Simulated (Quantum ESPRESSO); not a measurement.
# Bands by layer and vacuum level of monolayer P, strain -2 %, part 2 of 5

Aim: the bands that angle-resolved photoemission would see on monolayer P, strain -2 %, and the vacuum level.

Quantum ESPRESSO 7.5; DFT, PBEsol, plane waves, ultrasoft GBRV pseudopotentials, scalar-relativistic.

So far, gap on the k-mesh (eV): step 2 (the crystal that the slab is cut from) 0.0576.

**3. Relaxation**

The cut or typed positions aren't at rest, and spectra shift with geometry, so the relaxation comes first. A dispersion term is on.

The cell differs from the one that the last finished run ended in (a 5.498 → 4.292 Å, b 5.498 → 3.250 Å, c 4.379 → 17.131 Å, γ 144.9 → 90.0°).

relax.in

```
&control
  calculation = 'relax'
  prefix = 'pes'
  outdir = './tmp'
  pseudo_dir = './pp'
  tprnfor = .true.
  nstep = 45
  forc_conv_thr = 0.00117
/
&system
  ibrav = 0
  nat = 4
  ntyp = 1
  ecutwfc = 40.0
  ecutrho = 200.0
  occupations = 'smearing'
  nbnd = 18
  smearing = 'fd'
  degauss = 0.00147
  vdw_corr = 'dft-d3'
  dftd3_version = 4
/
&electrons
  conv_thr = 2.4e-08
  mixing_beta = 0.3
  electron_maxstep = 120
  mixing_mode = 'local-TF'
/
&ions
/
ATOMIC_SPECIES
P 30.9738 p_pbesol_v1.5.uspp.F.UPF
CELL_PARAMETERS angstrom
 4.291714000 0.000000000 0.000000000
 0.000000000 3.250072000 0.000000000
 0.000000000 0.000000000 17.130768160
ATOMIC_POSITIONS crystal
P 0.419320000 0.000000000 0.562191261
P 0.080680000 0.500000000 0.562191261
P 0.919320000 0.500000000 0.437808739
P 0.580680000 0.000000000 0.437808739
K_POINTS automatic
6 6 1 0 0 0
```

On the command line:

```console
> OMP_NUM_THREADS=1 mpirun -n 4 pw.x -nk 4 -in relax.in > relax.out
```

The log of the run:

```text
[banner, memory and clock lines left out]
Program PWSCF v.7.5 starts

          URL

     Message from routine setup:
     using ibrav=0 with symmetry is DISCOURAGED, use correct ibrav instead

     G-vector sticks info

     bravais-lattice index     =            0
     lattice parameter (alat)  =       8.1102  a.u.
     unit-cell volume          =    1612.4906 (a.u.)^3
     number of atoms/cell      =            4
     number of atomic types    =            1
     number of electrons       =        20.00
     number of Kohn-Sham states=           18
     kinetic-energy cutoff     =      40.0000  Ry
     charge density cutoff     =     200.0000  Ry
     scf convergence threshold =      2.4E-08
     mixing beta               =       0.3000
     number of iterations used =            8  local-TF  mixing
     energy convergence thresh.=      1.0E-04
     force convergence thresh. =      1.2E-03
     Exchange-correlation= SLA  PW   PSX  PSC
                           (   1   4  10   8   0   0   0)
     nstep                     =           45

     celldm(1)=   8.110164  celldm(2)=   0.000000  celldm(3)=   0.000000
     celldm(4)=   0.000000  celldm(5)=   0.000000  celldm(6)=   0.000000

     crystal axes: (cart. coord. in units of alat)
               a(1) = (   1.000000   0.000000   0.000000 )
               a(2) = (   0.000000   0.757290   0.000000 )
               a(3) = (   0.000000   0.000000   3.991591 )

     reciprocal axes: (cart. coord. in units 2 pi/alat)
               b(1) = (  1.000000  0.000000  0.000000 )
               b(2) = (  0.000000  1.320498  0.000000 )
               b(3) = (  0.000000  0.000000  0.250527 )

     PseudoPot. # 1 for P  read from file:
     ./pp/p_pbesol_v1.5.uspp.F.UPF
     Pseudo is Ultrasoft + core correction, Zval =  5.0
     Generated by new atomic code, or converted to UPF format
     Using radial grid of  903 points,  6 beta functions with:
                l(1) =   0
                l(2) =   0
                l(3) =   1
                l(4) =   1
                l(5) =   2
                l(6) =   2
     Q(r) pseudized with  8 coefficients,  rinner =    1.300   1.300   1.300
                                                       1.300   1.300

     atomic species   valence    mass     pseudopotential
     P                 5.00    30.97380     P ( 1.00)

      8 Sym. Ops., with inversion, found ( 4 have fractional translation)

   Cartesian axes

     site n.     atom                  positions (alat units)
         1        P      tau(   1) = (   0.4193200   0.0000000   2.2440377  )
         2        P      tau(   2) = (   0.0806800   0.3786450   2.2440377  )
         3        P      tau(   3) = (   0.9193200   0.3786450   1.7475535  )
         4        P      tau(   4) = (   0.5806800   0.0000000   1.7475535  )

     DFT-D3 Dispersion Correction (3-body terms):
       Reference C6 values for interpolation:

         atom   Coordination number   C6
         P          0.000           383.38
         P          0.995           361.25
         P          2.010           351.11
         P          2.986           303.38

       Values used:

         atom   Coordination number  R0_AB[au]  C6      C8
         P          4.077            3.309    303.38  16807.03
         P          4.077            3.309    303.38  16807.03
         P          4.077            3.309    303.38  16807.03
         P          4.077            3.309    303.38  16807.03

         Molecular C6 ( Ry / a.u.^6 ) =      4854.04

     number of k points=    16  Fermi-Dirac smearing, width (Ry)=  0.0015
                       cart. coord. in units 2pi/alat
        k(    1) = (   0.0000000   0.0000000   0.0000000), wk =   0.0555556
        k(    2) = (   0.0000000   0.2200830   0.0000000), wk =   0.1111111
        k(    3) = (   0.0000000   0.4401660   0.0000000), wk =   0.1111111
        k(    4) = (   0.0000000  -0.6602491   0.0000000), wk =   0.0555556
        k(    5) = (   0.1666667   0.0000000   0.0000000), wk =   0.1111111
        k(    6) = (   0.1666667   0.2200830   0.0000000), wk =   0.2222222
        k(    7) = (   0.1666667   0.4401660   0.0000000), wk =   0.2222222
        k(    8) = (   0.1666667  -0.6602491   0.0000000), wk =   0.1111111
        k(    9) = (   0.3333333   0.0000000   0.0000000), wk =   0.1111111
        k(   10) = (   0.3333333   0.2200830   0.0000000), wk =   0.2222222
        k(   11) = (   0.3333333   0.4401660   0.0000000), wk =   0.2222222
        k(   12) = (   0.3333333  -0.6602491   0.0000000), wk =   0.1111111
        k(   13) = (  -0.5000000   0.0000000   0.0000000), wk =   0.0555556
        k(   14) = (  -0.5000000   0.2200830   0.0000000), wk =   0.1111111
        k(   15) = (  -0.5000000   0.4401660   0.0000000), wk =   0.1111111
        k(   16) = (  -0.5000000  -0.6602491   0.0000000), wk =   0.0555556

     Dense  grid:    76995 G-vectors     FFT dimensions: (  40,  30, 150)

     Smooth grid:    55219 G-vectors     FFT dimensions: (  36,  30, 135)

     Initial potential from superposition of free atoms

     starting charge      19.9994, renormalised to      20.0000

     negative rho (up, down):  9.977E-05 0.000E+00
     Starting wfcs are   16 randomized atomic wfcs +    2 random wfcs

     per-process dynamical memory:    62.7 Mb

     Self-consistent Calculation

     iteration #  1     ecut=    40.00 Ry     beta= 0.30
     Davidson diagonalization with overlap
     ethr =  1.00E-02,  avg # of iterations =  5.2

     Threshold (ethr) on eigenvalues was too large:
     Diagonalizing with lowered threshold

     Davidson diagonalization with overlap
     ethr =  3.25E-04,  avg # of iterations =  3.4

     negative rho (up, down):  1.627E-06 0.000E+00

     total energy              =     -61.95918206 Ry
     estimated scf accuracy    <       0.06705673 Ry

     iteration #  2     ecut=    40.00 Ry     beta= 0.30
     Davidson diagonalization with overlap
     ethr =  3.35E-04,  avg # of iterations =  1.1

     total energy              =     -61.94552681 Ry
     estimated scf accuracy    <       0.04282319 Ry

     iteration #  3     ecut=    40.00 Ry     beta= 0.30
     Davidson diagonalization with overlap
     ethr =  2.14E-04,  avg # of iterations =  3.6

     total energy              =     -61.94783146 Ry
     estimated scf accuracy    <       0.00259545 Ry

     iteration #  4     ecut=    40.00 Ry     beta= 0.30
     Davidson diagonalization with overlap
     ethr =  1.30E-05,  avg # of iterations =  5.1

     total energy              =     -61.94738324 Ry
     estimated scf accuracy    <       0.00171259 Ry

[...]
the Fermi energy is    -0.7755 ev

!    total energy              =     -61.94860612 Ry
     estimated scf accuracy    <          1.3E-09 Ry
     smearing contrib. (-TS)   =      -0.00000001 Ry
     internal energy E=F+TS    =     -61.94860611 Ry

     The total energy is F=E-TS. E is the sum of the following terms:
     one-electron contribution =    -299.12981723 Ry
     hartree contribution      =     153.41025170 Ry
     xc contribution           =     -23.50185342 Ry
     ewald contribution        =     107.32587426 Ry
     DFT-D3 Dispersion         =      -0.05306141 Ry

     convergence has been achieved in   8 iterations

[...]
Forces acting on atoms (cartesian axes, Ry/au):

     atom    1 type  1   force =     0.00038504   -0.00000000    0.00083986
     atom    2 type  1   force =    -0.00038504    0.00000000    0.00083986
     atom    3 type  1   force =     0.00038504    0.00000000   -0.00083986
     atom    4 type  1   force =    -0.00038504   -0.00000000   -0.00083986

     Total force =     0.001848     Total SCF correction =     0.000063
     Energy error            =      2.3E-04 Ry
     Gradient error          =      8.4E-04 Ry/Bohr

     number of scf cycles    =   3
     number of bfgs steps    =   2

     energy             old  =     -61.9483734648 Ry
     energy             new  =     -61.9486061223 Ry

     CASE: energy            _new < energy            _old

     new trust radius        =       0.0011724277 bohr
     new conv_thr            =       0.0000000002 Ry

ATOMIC_POSITIONS (crystal)
P                0.4231168613        0.0000000000        0.5620993361
P                0.0768831387        0.5000000000        0.5620993361
P                0.9231168613        0.5000000000        0.4379006639
P                0.5768831387       -0.0000000000        0.4379006639

     XML data file
     NEW-OLD atomic charge density approx. for the potential

     negative rho (up, down):  2.707E-04 0.000E+00

     per-process dynamical memory:    66.5 Mb

     Self-consistent Calculation

     iteration #  1     ecut=    40.00 Ry     beta= 0.30
     Davidson diagonalization with overlap
     ethr =  1.00E-06,  avg # of iterations =  2.0

     Threshold (ethr) on eigenvalues was too large:
     Diagonalizing with lowered threshold

     Davidson diagonalization with overlap
     ethr =  7.62E-10,  avg # of iterations =  7.1

     negative rho (up, down):  2.701E-04 0.000E+00

     total energy              =     -61.94860925 Ry
     estimated scf accuracy    <       0.00000011 Ry

     iteration #  2     ecut=    40.00 Ry     beta= 0.30
     Davidson diagonalization with overlap
     ethr =  5.31E-10,  avg # of iterations =  1.0

     negative rho (up, down):  2.682E-04 0.000E+00

     total energy              =     -61.94860924 Ry
     estimated scf accuracy    <       0.00000006 Ry

     iteration #  3     ecut=    40.00 Ry     beta= 0.30
     Davidson diagonalization with overlap
     ethr =  3.14E-10,  avg # of iterations =  1.9

     negative rho (up, down):  2.682E-04 0.000E+00

     total energy              =     -61.94860924 Ry
     estimated scf accuracy    <          9.1E-10 Ry

     iteration #  4     ecut=    40.00 Ry     beta= 0.30
     Davidson diagonalization with overlap
     ethr =  4.56E-12,  avg # of iterations =  5.5

     negative rho (up, down):  2.683E-04 0.000E+00

     total energy              =     -61.94860925 Ry
     estimated scf accuracy    <          9.2E-10 Ry

     iteration #  5     ecut=    40.00 Ry     beta= 0.30
     Davidson diagonalization with overlap
     ethr =  4.56E-12,  avg # of iterations =  1.0

     negative rho (up, down):  2.688E-04 0.000E+00

     total energy              =     -61.94860925 Ry
     estimated scf accuracy    <          6.5E-10 Ry

     iteration #  6     ecut=    40.00 Ry     beta= 0.30
     Davidson diagonalization with overlap
     ethr =  3.27E-12,  avg # of iterations =  2.0

     negative rho (up, down):  2.705E-04 0.000E+00

     End of self-consistent calculation

[...]
k = 0.0000 0.2201 0.0000 (  6875 PWs)   bands (ev):

[...]
k = 0.0000 0.4402 0.0000 (  6900 PWs)   bands (ev):

[...]
k = 0.0000-0.6602 0.0000 (  6884 PWs)   bands (ev):

[...]
k = 0.1667 0.0000 0.0000 (  6864 PWs)   bands (ev):

[...]
k = 0.1667 0.2201 0.0000 (  6865 PWs)   bands (ev):

[...]
k = 0.1667 0.4402 0.0000 (  6906 PWs)   bands (ev):

[...]
k = 0.1667-0.6602 0.0000 (  6880 PWs)   bands (ev):

[...]
k = 0.3333 0.0000 0.0000 (  6886 PWs)   bands (ev):

[...]
4.1063   4.6880

          k = 0.3333 0.2201 0.0000 (  6886 PWs)   bands (ev):

[...]
4.4882   4.5553

          k = 0.3333 0.4402 0.0000 (  6902 PWs)   bands (ev):

[...]
5.4781   6.0820

          k = 0.3333-0.6602 0.0000 (  6908 PWs)   bands (ev):

[...]
4.9919   4.9919

          k =-0.5000 0.0000 0.0000 (  6920 PWs)   bands (ev):

   -15.1885 -15.1885  -9.9048  -9.9048  -4.3888  -4.3888  -3.5509  -3.5509
    -1.8734  -1.8734   1.1329   1.1329   2.3532   2.3532   2.5366   2.5366
     5.1497   5.1497

          k =-0.5000 0.2201 0.0000 (  6886 PWs)   bands (ev):

   -14.8596 -14.8596  -9.7214  -9.7214  -5.6538  -5.6538  -4.1897  -4.1897
    -1.9843  -1.9843   1.7540   1.7540   2.4150   2.4150   3.8142   3.8142
     5.4266   5.4266

          k =-0.5000 0.4402 0.0000 (  6894 PWs)   bands (ev):

   -13.9336 -13.9336  -9.9406  -9.9406  -7.2249  -7.2249  -4.5359  -4.5359
    -2.8298  -2.8298   1.9336   1.9336   2.7319   2.7319   4.3941   4.3941
     6.2623   6.2623

          k =-0.5000-0.6602 0.0000 (  6912 PWs)   bands (ev):

   -13.0480 -13.0480 -10.9793 -10.9793  -6.2566  -6.2566  -6.2415  -6.2415
    -2.5235  -2.5235   1.2894   1.2894   3.6054   3.6054   4.8497   4.8497
     4.8527   4.8527

     the Fermi energy is    -0.7763 ev

!    total energy              =     -61.94860924 Ry
     estimated scf accuracy    <          1.1E-10 Ry
     smearing contrib. (-TS)   =      -0.00000001 Ry
     internal energy E=F+TS    =     -61.94860923 Ry

     The total energy is F=E-TS. E is the sum of the following terms:
     one-electron contribution =    -299.06267763 Ry
     hartree contribution      =     153.37785985 Ry
     xc contribution           =     -23.50049765 Ry
     ewald contribution        =     107.28976292 Ry
     DFT-D3 Dispersion         =      -0.05305673 Ry

     convergence has been achieved in   6 iterations

     negative rho (up, down):  2.705E-04 0.000E+00

     Forces acting on atoms (cartesian axes, Ry/au):

     atom    1 type  1   force =     0.00005931    0.00000000    0.00058861
     atom    2 type  1   force =    -0.00005931   -0.00000000    0.00058861
     atom    3 type  1   force =     0.00005931   -0.00000000   -0.00058861
     atom    4 type  1   force =    -0.00005931    0.00000000   -0.00058861

     Total force =     0.001183     Total SCF correction =     0.000004
     Energy error            =      3.1E-06 Ry
     Gradient error          =      5.9E-04 Ry/Bohr

     bfgs converged in   4 scf cycles and   3 bfgs steps
     (criteria: energy <  1.0E-04 Ry, force <  1.2E-03 Ry/Bohr)

     End of BFGS Geometry Optimization

     Final energy             =     -61.9486092448 Ry

     File ./tmp/pes.bfgs deleted, as requested
Begin final coordinates

ATOMIC_POSITIONS (crystal)
P                0.4231168613        0.0000000000        0.5620993361
P                0.0768831387        0.5000000000        0.5620993361
P                0.9231168613        0.5000000000        0.4379006639
P                0.5768831387       -0.0000000000        0.4379006639
End final coordinates

     XML data file, charge density, pseudopotentials, collected wavefunctions

                                        0.00s GPU  (     636 calls)
```

It took 33 s on 4 MPI ranks of AMD EPYC 9R14 (Zen 4), shared host.

Step by step:

```csv
step,energy less that of the first step (eV),largest force (eV/Å)
1,0.0000,0.3946
2,-0.0095,0.1940
3,-0.0127,0.0238
4,-0.0127,0.0152
```

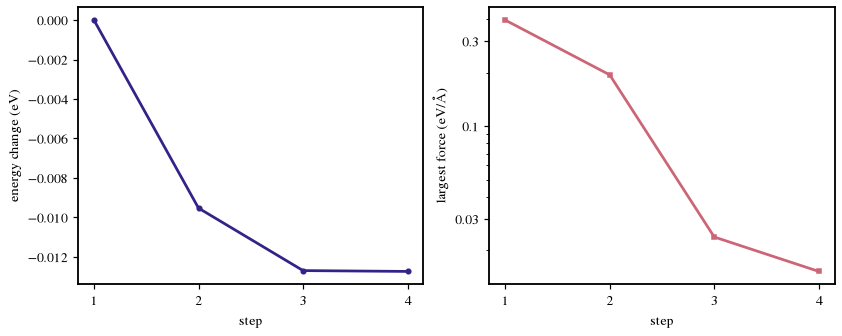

Energy and largest force along the relaxation.

The atoms that moved most (Å):

```csv
atom,dx,dy,dz,length
P3,0.016,0.000,0.002,0.016
P4,-0.016,0.000,0.002,0.016
P2,-0.016,0.000,-0.002,0.016
P1,0.016,0.000,-0.002,0.016
```

A gap read on the k-mesh alone can miss the band edges.

Numbers from this step:

* free energy: -842.8538 eV
* Fermi energy: -0.7763 eV
* gap on the k-mesh: 0.4758 eV

The relaxation ends 3.2 meV an atom lower, with a largest force of 0.015 eV/Å.

(Continued in part 3 of 5.)

[Logs are printed without paths, hosts, clocks, repeated set-up lines and the standing remarks that a program may print on its own settings, such as how far it seeks lower states.]

[Hosts, paths, dates, database ids (printed as entryN), source tags and the programs' standing remarks are cut or masked in the printed files.]

[Maps of the electrostatic potential energy from the unnamed code leave out the sawtooth potential of an applied field or a dipole correction, so their vacuum need not be flat; work functions include it.]
